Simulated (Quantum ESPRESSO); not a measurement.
# XANES of K at the K edge

K (space group Im3̄m, No. 229), with a = 5.225 Å. Quantum ESPRESSO's XSpectra gave the spectrum, with PBEsol and dipole transitions into the empty bands. One of the 4 atoms of the repeated cell carries a core hole, and the excited electron sits in the lowest empty state. The lines are broadened by a Lorentzian of 0.4 eV half width that widens to 1.75 eV at 25 eV.

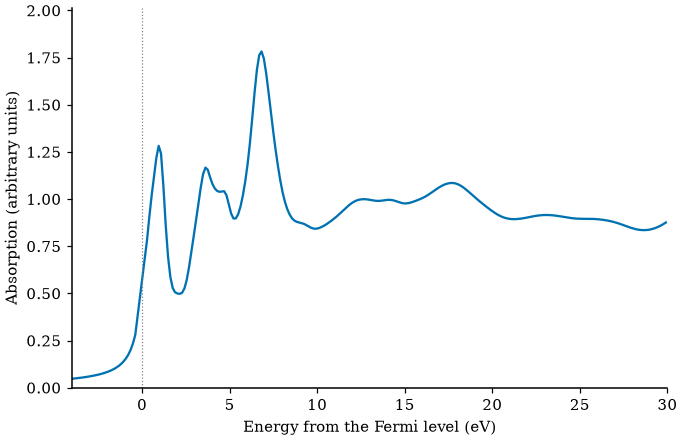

A K edge shows transitions from the 1s level into empty p states on the absorbing atom. The strongest maximum lies 6.8 eV above the Fermi level; further maxima stand at 1.0 eV, 3.7 eV, 12.7 eV, 17.7 eV and 23.1 eV (72 %, 66 %, 56 %, 61 % and 51 % of its height). Half of the greatest height is reached at 0.4 eV. With holes 7.4 Å apart the shape may not be converged with the size of the cell.

Unless a measurement is named, the values are calculated.

Measured cost of the runs behind these results (PBEsol, K, cutoff 45 Ry), all on 4 MPI ranks of Arm Neoverse V2, shared host:

| program | run | atoms | k-mesh | core hole | wall time |
| --- | --- | --- | --- | --- | --- |
| Quantum ESPRESSO's pw.x | SCF | 1 | 7×7×7 | – | 3 s |
| Quantum ESPRESSO's pw.x | SCF | 4 | 5×5×5 | XCH | 17 s |
| Quantum ESPRESSO's xspectra.x | absorption spectrum | 4 | 6×6×6 | XCH | 2.8 min |

Each time is that of one step. Some steps read the files of earlier runs, which need not all be listed here.

[This study's Quantum ESPRESSO runs used version 7.5.]
